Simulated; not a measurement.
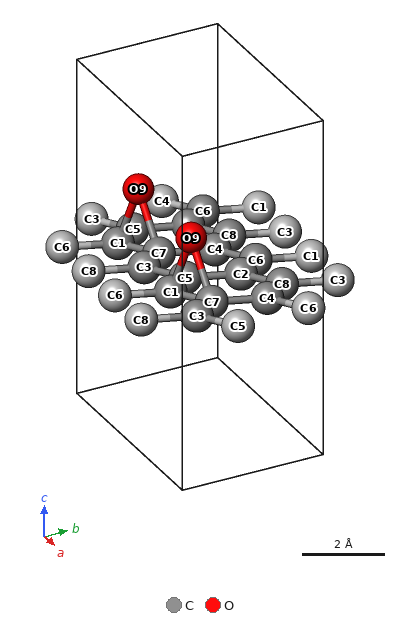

**Figure 1.** The structure as given in the input (ball-and-stick view of the 2 × 1 repeat of the cell, with the vacuum cut short, seen slightly off an axis; neighbours outside the cell are drawn fainter; atoms are numbered from 1 in the order of the input). An atom can appear more than once, as a periodic image. Near neighbours in the periodic cell (some may lie outside the picture): C has 3 C at 1.42 Å and 1 O at 1.66 Å; C has 3 C at 1.42 Å; O has 2 C at 1.66 Å.

C8O: geometry relaxation (part 1 of 3)

- system: C8O (slab, 9 atoms in the cell)
- method: DFT PBE+D3(BJ), scalar-relativistic, plane waves, PAW, PAW set soft_1, spin-polarised

The structure derives from an entry of the Crystallography Open Database. The input holds or restrains some coordinates. Forces given for the steps count only the free coordinates. Figures and captions count atoms from 1; the log counts them from 0 in places.

Input file
```yaml
crystal:
  lattice:
    - [4.9313048858, 1.0e-10, 0.0]
    - [-2.4656524429, 4.2706353049, 0.0]
    - [0.0, 0.0, 15.5000331949]
  atoms:
    - { symbol: C, position: [0.3333333333, 0.1666666667, 0.2580661051] }
    - { symbol: C, position: [0.3333333333, 0.6666666667, 0.2580661051] }
    - { symbol: C, position: [0.8333333333, 0.1666666667, 0.2580661051] }
    - { symbol: C, position: [0.8333333333, 0.6666666667, 0.2580661051] }
    - { symbol: C, position: [0.1666666667, 0.3333333333, 0.2580639635] }
    - { symbol: C, position: [0.1666666667, 0.8333333333, 0.2580639635] }
    - { symbol: C, position: [0.6666666667, 0.3333333333, 0.2580639635] }
    - { symbol: C, position: [0.6666666667, 0.8333333333, 0.2580639635] }
    - { symbol: O, position: [0.5, 0.25, 0.3551725418], spin: 2.0 }
basis:
  ecutwfc: 420
kpoints:
  mp_grid: { grid: [6, 6, 1] }
hamiltonian:
  xc: pbe
  pseudopotentials: { kind: paw, paw: { folder: soft_1 } }
  dispersion: d3bj
scf:
  occupations: { method: gaussian, width: 0.1 }
output:
  forces: true
  eigenvalues: true
  populations: true
  write_density: true
  write_potential: true
  elf: true
  volumetric_format: npy
magnetization:
  spin_polarized: true
relax:
  adjacent_minimum: "off"
  f_tol: 0.025
  max_steps: 16
  constraints: [{ sites: [0, 1, 2, 3, 4, 5, 6, 7] }, { sites: [8], fix: xy }]
efield:
  axis: 3
  dipole_correction: true
  ramp_width: 0.04
```

Run as:
```bash
dft run input.yaml --threads 1 --pin off --max-ram 3072MiB --backend cpu --events-out ev --progress --plain --runs-dir out
```

Log
```
Warning: the atoms were moved onto the symmetric positions of the space group found under crystal.symmetry.tolerance 1.0e-5 (fractional; no operation is sought that the atoms, as they stand in a round, miss by more than twice it, and no atom is moved by as much as it), and the run uses the moved positions. Before a round's move an operation carried an atom to 3.32e-5 Å from where it should land, the largest such distance. Atom 0 (counting from 0) moved farthest, by 1.66e-5 Å; the longest move in fractions of the cell, of whichever atom, is 0.10 of the tolerance, in 1 round. To run the atoms as typed, lower crystal.symmetry.tolerance until the operations that they miss are no longer found, or set crystal.symmetry.detect: false (a key that needs symmetry detection or time reversal refuses this as the deck is read). The positions used, in the order of the run's atom list: position: [0.3333333333, 0.16666666665000002, 0.2580650343]; position: [0.3333333333, 0.66666666665, 0.2580650343]; position: [0.8333333333, 0.16666666665000002, 0.2580650343]; position: [0.8333333333, 0.66666666665, 0.2580650343]; position: [0.1666666667, 0.33333333335, 0.2580650343]; position: [0.1666666667, 0.83333333335, 0.2580650343]; position: [0.6666666667, 0.33333333335, 0.2580650343]; position: [0.6666666667, 0.8333333333499999, 0.2580650343]; position: [0.5, 0.25, 0.3551725418]; The lattice was moved too: crystal.lattice keeps the space group found at crystal.symmetry.tolerance 1.0e-5 only nearly: the operation that it misses by the most changes a squared length by the fraction 3.69e-11. The run uses the lattice that is a stretch of the typed one, with no rotation, onto the one that keeps every operation to a double's rounding (on a very oblique basis the stretch itself rounds by more); the deck's lattice vector that moved farthest moved by 4.54e-11 Å. To run the lattice as typed, set crystal.symmetry.detect: false, as for the atoms. crystal.lattice made exact, in Å and degrees: [[4.931304885839352, 7.728015708359428e-11, 0.0], [-2.4656524429393523, 4.27063530487728, 0.0], [0.0, 0.0, 15.5000331949]]. Pasted over the deck's crystal.lattice, beside positions in fractional coordinates, it runs the same cell (given as lengths and angles, that cell in the form's own orientation, a rigid turn of the misfit's size from the one run here, for which a checkpoint.post_process_only pass over this run's state can be refused: where this run relaxes nothing, give such a pass this deck's own crystal.lattice, as typed; behind a relaxation, as crystal.lattice, the state's own cell, identity.cell in its checkpoint.json), and a matrix so pasted ends this notice, except on a very skew basis of the lattice, where the rounding of the pasted numbers themselves can read as a misfit: the cell is then moved again, and that move is told again. The lattice as run is in this notice's lattice.as_run_ang field (Run.prep()["deck_notices"] in Python, the deck_notice line of an events file, deck_notices of dft run --dry-run=json, or deck_notices in record.json in the deck's checkpoint.write directory).
Engine: dft, x86_64-unknown-linux-gnu
Pseudopotentials: kind: paw
Pseudopotential: C, paw, valence charge 4, recommended cutoff 420 eV (normal), [file]
Pseudopotential: O, paw, valence charge 6, recommended cutoff 420 eV (normal), [file]
Functional definition: PBE
  parameter kappa = 0.804
  parameter beta = 0.06672455060314922
  exchange = pbe_x(kappa = kappa, mu = beta*pi^2/3)
  correlation = pbe_c(beta = beta)
Crystal: 9 atoms, lattice volume = 326.428 Å³
Basis set: ecut = 420 eV, 6429 PW (Γ), exchange–correlation on 72×72×216 points (8 copies of the dense FFT grid, shifted against one another)
Bands: 29, of which v1, the nominal top of the filled ones, is band 19 counted from 1 (18 counted from 0)
Symmetry: 4 space group operations
k-points: 13 of 36
Non-local potential: C, projectors of the file, l = 0: 2, l = 1: 2, l = 2: 1
Non-local potential: O, projectors of the file, l = 0: 2, l = 1: 2, l = 2: 1
PAW form: soft (Blöchl's): semilocal exchange-correlation on the pseudo side does not see the compensation charge
PAW one-centre angular grid: C, 110 points (default); XC on 64 Gauss nodes
PAW one-centre angular grid: O, 110 points (default); XC on 64 Gauss nodes
Initial density: superposition of atomic densities (neutral atoms: chi_scale 0, normalization atom)
Starting moments: Σ|m| = 2 μB on 1 of 9 sites
Initial wavefunctions: pseudopotential atomic-orbital guess
Functional: x = pbe(κ = 0.804, μ = 0.2195149727645171), c = pbe(β = 0.06672455060314922)
SCF iter   1: F=—  HF=-2574.377969 eV  |F-HF|=—  |Δ(HF+E_count)|=         —  Δρ=4.13e-2 (↑3.66e-2 ↓4.13e-2)  dr2=1.02e1  dr2_m=1.64e0  M=0.353 μB ∫|m|=0.804 μB  β_m=0.30  ethr=3.10e-3  p=0.000 e·Å  D=7.01e-7 V/Å  ΔV_dip=-0.00 eV  dr2_dipole=3.59e-2  V_vac-E_F(+/−)=8.29/8.29 eV  ⟨swp⟩=8.8  Hψ=4550  notcnv=0  defer=31
efield: sawtooth ramp at fractional position 0.7866 (placed from the atoms, in the widest stretch of the axis that holds none; the zero of the levels goes with the place), width 0.0400; the density the first Hamiltonian is built on has a dipole p = 0.000 e·Å; the dipole correction subtracts the counter field D = 7.01e-7 V/Å, which shifts the + side's vacuum level by -0.00 eV against the − side's; the planar-averaged density in the ramp window peaks in size at 9.0e-7 e/Å³
preconditioner: auto → LDOS  [metal: Δε(μ)=0.038 eV  Ē_g=15.917 eV  σ=0.100 eV  W_gap=0.21  n_scr=38 (ndim 8)  ℏωp=12.7 eV  f_vac=0.697  D(μ)=3.53/eV (n_scr^D=6)]
spin=Collinear: LDOS preconditioning applied to the charge; magnetization (m = ρ↑ − ρ↓) channel mixes plain (no charge-response kernel on spin).
SCF iter   2: F=—  HF=-2572.543772 eV  |F-HF|=—  |Δ(HF+E_count)|=    1.83e0  Δρ=3.26e-2 (↑2.62e-2 ↓3.26e-2)  dr2=4.98e0  dr2_m=1.22e0  M=0.116 μB ∫|m|=0.638 μB  β_m=0.30  ethr=3.10e-3  p=-0.067 e·Å  D=-3.72e-2 V/Å  ΔV_dip=0.58 eV  dr2_dipole=4.39e-2  V_vac-E_F(+/−)=7.83/7.26 eV  ⟨swp⟩=2.4  Hψ=1520  notcnv=0  defer=125  κ⁻¹=1.0e0(r=1)
preconditioner: auto → Resta (q_TF=auto, 1.906 Å⁻¹)  ε∞=1.7  [insulator: Δε(μ)=0.167 eV  Ē_g=15.587 eV  σ=0.100 eV  W_gap=0.76  n_scr=38 (ndim 8)  ℏωp=12.7 eV  f_vac=0.706  D(μ)=0.49/eV (n_scr^D=2)  ε∞_Penn≈1.7  vacuum switching on, ρ_ref=1.8e-2 e/Å³]
spin=Collinear: Resta preconditioning applied to the charge; magnetization (m = ρ↑ − ρ↓) channel mixes plain (no charge-response kernel on spin).
SCF iter   3: F=—  HF=-2570.942263 eV  |F-HF|=—  |Δ(HF+E_count)|=    1.60e0  Δρ=2.15e-2 (↑2.15e-2 ↓9.16e-3)  dr2=1.23e0  dr2_m=6.05e-1  M=0.165 μB ∫|m|=0.610 μB  β_m=0.30  ethr=3.10e-3  p=-0.287 e·Å  D=-1.59e-1 V/Å  ΔV_dip=2.47 eV  dr2_dipole=8.54e-2  V_vac-E_F(+/−)=6.76/4.29 eV  ⟨swp⟩=4.5  Hψ=2341  notcnv=0  defer=123  κ⁻¹=9.3e-2(r=2)
SCF iter   4: F=—  HF=-2570.943457 eV  |F-HF|=—  |Δ(HF+E_count)|=   1.19e-3  Δρ=1.42e-2 (↑1.42e-2 ↓1.20e-2)  dr2=9.99e-2  dr2_m=4.70e-1  M=0.079 μB ∫|m|=0.447 μB  β_m=0.30  ethr=3.10e-3  p=-0.248 e·Å  D=-1.37e-1 V/Å  ΔV_dip=2.13 eV  dr2_dipole=2.77e-3  V_vac-E_F(+/−)=6.66/4.53 eV  ⟨swp⟩=2.3  Hψ=914  notcnv=0  defer=112  κ⁻¹=1.6e-3(r=3)
SCF iter   5: F=—  HF=-2571.127787 eV  |F-HF|=—  |Δ(HF+E_count)|=   1.84e-1  Δρ=1.15e-2 (↑8.76e-3 ↓1.15e-2)  dr2=5.36e-2  dr2_m=3.01e-1  M=0.050 μB ∫|m|=0.360 μB  β_m=0.30  ethr=2.63e-4  p=-0.217 e·Å  D=-1.20e-1 V/Å  ΔV_dip=1.86 eV  dr2_dipole=3.99e-3  V_vac-E_F(+/−)=6.43/4.57 eV  ⟨swp⟩=3.0  Hψ=1401  notcnv=0  defer=99  κ⁻¹=2.6e-4(r=4)
SCF iter   6: F=—  HF=-2571.196191 eV  |F-HF|=—  |Δ(HF+E_count)|=   6.84e-2  Δρ=8.05e-3 (↑7.84e-3 ↓8.05e-3)  dr2=1.99e-3  dr2_m=1.88e-1  M=0.028 μB ∫|m|=0.303 μB  β_m=0.30  ethr=1.41e-4  p=-0.234 e·Å  D=-1.30e-1 V/Å  ΔV_dip=2.01 eV  dr2_dipole=1.20e-4  V_vac-E_F(+/−)=6.34/4.32 eV  ⟨swp⟩=3.2  Hψ=1059  notcnv=0  defer=99  κ⁻¹=2.2e-4(r=5)
SCF iter   7: F=—  HF=-2571.232428 eV  |F-HF|=—  |Δ(HF+E_count)|=   3.62e-2  Δρ=6.36e-3 (↑6.29e-3 ↓6.36e-3)  dr2=4.33e-4  dr2_m=1.20e-1  M=0.015 μB ∫|m|=0.252 μB  β_m=0.30  ethr=5.25e-6  p=-0.236 e·Å  D=-1.31e-1 V/Å  ΔV_dip=2.03 eV  dr2_dipole=3.25e-5  V_vac-E_F(+/−)=6.35/4.32 eV  ⟨swp⟩=2.2  Hψ=1475  notcnv=0  defer=101  κ⁻¹=1.2e-5(r=6)
SCF iter   8: F=—  HF=-2571.255043 eV  |F-HF|=—  |Δ(HF+E_count)|=   2.26e-2  Δρ=5.05e-3 (↑5.05e-3 ↓5.02e-3)  dr2=3.48e-5  dr2_m=7.59e-2  M=0.009 μB ∫|m|=0.208 μB  β_m=0.31  ethr=1.14e-6  p=-0.240 e·Å  D=-1.33e-1 V/Å  ΔV_dip=2.06 eV  dr2_dipole=1.31e-7  V_vac-E_F(+/−)=6.36/4.30 eV  ⟨swp⟩=3.0  Hψ=1272  notcnv=0  defer=101
Mixer restart at iter 8: flushing history
spin-set hold released at iteration 8 (site moments contracting): the magnetisation degrees of freedom join the quasi-Newton model from the next iteration; the mixer history was flushed
SCF iter   9: F=—  HF=-2571.269683 eV  |F-HF|=—  |Δ(HF+E_count)|=   1.46e-2  Δρ=3.99e-3 (↑3.96e-3 ↓3.99e-3)  dr2=3.43e-5  dr2_m=4.73e-2  M=0.005 μB ∫|m|=0.171 μB  β_m=0.33  ethr=4.11e-8  p=-0.240 e·Å  D=-1.33e-1 V/Å  ΔV_dip=2.06 eV  dr2_dipole=2.07e-6  V_vac-E_F(+/−)=6.36/4.30 eV  ⟨swp⟩=28.6  Hψ=10346  notcnv=0  κ⁻¹=1.0e0(r=1)
density mixer auto → broyden: gapped, with many states about μ (density of states about μ 0.37 of a free-electron gas's, 38 screened modes)
SCF iter  10: F=—  HF=-2571.294237 eV  |F-HF|=—  |Δ(HF+E_count)|=   2.46e-2  Δρ=5.16e-4 (↑5.16e-4 ↓4.21e-4)  dr2=3.60e-4  dr2_m=6.04e-4  M=-0.000 μB ∫|m|=0.028 μB  β_m=0.31  ethr=9.03e-8  p=-0.243 e·Å  D=-1.34e-1 V/Å  ΔV_dip=2.08 eV  dr2_dipole=2.76e-5  V_vac-E_F(+/−)=6.36/4.27 eV  ⟨swp⟩=5.1  Hψ=2396  notcnv=0  defer=10  κ⁻¹=2.4e-3(r=2)
SCF iter  11: F=—  HF=-2571.294477 eV  |F-HF|=—  |Δ(HF+E_count)|=   2.40e-4  Δρ=3.91e-4 (↑3.72e-4 ↓3.91e-4)  dr2=3.21e-6  dr2_m=4.34e-4  M=-0.000 μB ∫|m|=0.024 μB  β_m=1.20  ethr=9.03e-8  p=-0.241 e·Å  D=-1.34e-1 V/Å  ΔV_dip=2.07 eV  dr2_dipole=1.69e-8  V_vac-E_F(+/−)=6.36/4.28 eV  ⟨swp⟩=2.5  Hψ=1435  notcnv=0  defer=69  κ⁻¹=2.7e-4(r=3)
SCF iter  12: F=—  HF=-2571.295198 eV  |F-HF|=—  |Δ(HF+E_count)|=   7.21e-4  Δρ=1.31e-4 (↑5.23e-5 ↓1.31e-4)  dr2=6.76e-5  dr2_m=1.83e-5  M=0.000 μB ∫|m|=0.003 μB  β_m=0.46  ethr=8.44e-9  p=-0.241 e·Å  D=-1.33e-1 V/Å  ΔV_dip=2.07 eV  dr2_dipole=4.96e-6  V_vac-E_F(+/−)=6.36/4.29 eV  ⟨swp⟩=21.0  Hψ=8824  notcnv=0  κ⁻¹=2.6e-5(r=4)
SCF iter  13: F=—  HF=-2571.295200 eV  |F-HF|=—  |Δ(HF+E_count)|=   1.48e-6  Δρ=3.90e-5 (↑2.81e-5 ↓3.90e-5)  dr2=4.33e-6  dr2_m=2.63e-6  M=0.000 μB ∫|m|=0.001 μB  β_m=0.30  ethr=8.44e-9  p=-0.241 e·Å  D=-1.34e-1 V/Å  ΔV_dip=2.07 eV  dr2_dipole=2.89e-7  V_vac-E_F(+/−)=6.36/4.29 eV  ⟨swp⟩=13.8  Hψ=6516  notcnv=0  κ⁻¹=8.3e-6(r=5)
SCF iter  14: F=—  HF=-2571.295202 eV  |F-HF|=—  |Δ(HF+E_count)|=   2.40e-6  Δρ=1.18e-5 (↑8.99e-6 ↓1.18e-5)  dr2=3.39e-7  dr2_m=2.74e-7  M=-0.000 μB ∫|m|=0.001 μB  β_m=0.41  ethr=8.44e-9  p=-0.241 e·Å  D=-1.34e-1 V/Å  ΔV_dip=2.07 eV  dr2_dipole=2.34e-8  V_vac-E_F(+/−)=6.36/4.28 eV  ⟨swp⟩=14.7  Hψ=6372  notcnv=0  κ⁻¹=5.3e-7(r=6)
SCF iter  15: F=—  HF=-2571.295202 eV  |F-HF|=—  |Δ(HF+E_count)|=   5.12e-7  Δρ=2.42e-6 (↑2.42e-6 ↓2.36e-6)  dr2=1.04e-8  dr2_m=1.58e-8  M=0.000 μB ∫|m|=0.000 μB  β_m=0.30  ethr=8.93e-10  p=-0.241 e·Å  D=-1.34e-1 V/Å  ΔV_dip=2.07 eV  dr2_dipole=8.55e-10  V_vac-E_F(+/−)=6.36/4.28 eV  ⟨swp⟩=14.2  Hψ=5861  notcnv=0  κ⁻¹=5.9e-8(r=7)
SCF iter  16: F=-2571.295203 eV  HF=-2571.295203 eV  |F-HF|=3.00e-9  |Δ(HF+E_count)|=   4.79e-8  Δρ=8.08e-7 (↑7.52e-7 ↓8.08e-7)  dr2=4.54e-10  dr2_m=1.71e-9  M=0.000 μB ∫|m|=0.000 μB  ethr=2.75e-11  p=-0.241 e·Å  D=-1.34e-1 V/Å  ΔV_dip=2.07 eV  dr2_dipole=2.78e-13  V_vac-E_F(+/−)=6.36/4.28 eV  ⟨swp⟩=12.2  Hψ=5095  notcnv=0
WARN: the starting moments were not kept: the SCF closed with an absolute magnetisation of 3.4e-5 μB, where they sum to 2 μB in size (1 site). That is at most 0.1 of that sum. Measured as dr2_m measures the in/out step, that magnetisation stands 1.6e-10 eV from none, at or under the dr2_threshold of 1.6e-5 eV: it is no larger than a step whose dr2_m would equal this threshold. The system may hold no moment; this SCF shows only that its start led to no more than that. To try another start: raise the starting moments (crystal.atoms[].spin, magnetization.per_species, magnetization.initial_magnetization, or on a non-collinear deck that types none of these the spinor_matrix: blocks that start its atoms; where the total moment is fixed, keep their sum and leave initial_magnetization as it is; typed ones take the place of any that the run laid by itself, positive ones on a crystal's lanthanoids without a Hubbard term where scf.initial_density.shell_occupations: [] is typed) or, if the notice of its spin-set hold's release reads "site moments contracting" or "site moments show no strong build", lengthen the hold (scf.mixing.spin_hold: { on: { confirm: 4 } }). Each may lead to a state that holds a moment. A second SCF, from the converged charge density, with the starting moments and any scf.initial_density.shell_occupations laid on it anew, would have followed, and was not run: the deck does not ask for one (magnetization.retry_lost_moments is false, the default). To let it run, set magnetization.retry_lost_moments: true and run the deck again, where that key's refused combinations let it; where memory then withholds it, that run's warning says so.
SCF 1 converged in 16 iterations: F = -2571.295203 eV  dr2 = 4.54e-10
  greatest PAW one-centre occupation: 0.885 electrons in one spin orbital (limit 2), on the O atom at site 8 (counted from 0), in its partial waves of l = 0
relax step   1: F+E_penalty+E_count = -2571.29520253 eV  Δ(F+E_penalty+E_count) = +0.000e0 eV  max|allowed force component| = 1.888e0 eV/Å  Δτ_max = 0.0000 Å  (16 SCF iters, dr2 threshold 1.56e-5 eV, accepted)
Initial density: handed on by an earlier stage of this run
Starting moments: Σ|m| = 2 μB on 1 of 9 sites; this step starts from the density that it was given
Initial wavefunctions: those handed on with the density
iter 1 solved again at ethr=3.68e-5 eV; its pass at ethr=3.10e-3 eV (dr2=1.40e-2 eV) is discarded
```

Timing: the PBE+D3(BJ) relaxation behind this (9 atoms in its input) took 2.4 min of wall time on one thread of AMD EPYC 7R43 (Zen 3), with a peak memory of 0.6 GiB. The host was shared, so the time is rough. The program was a development build.
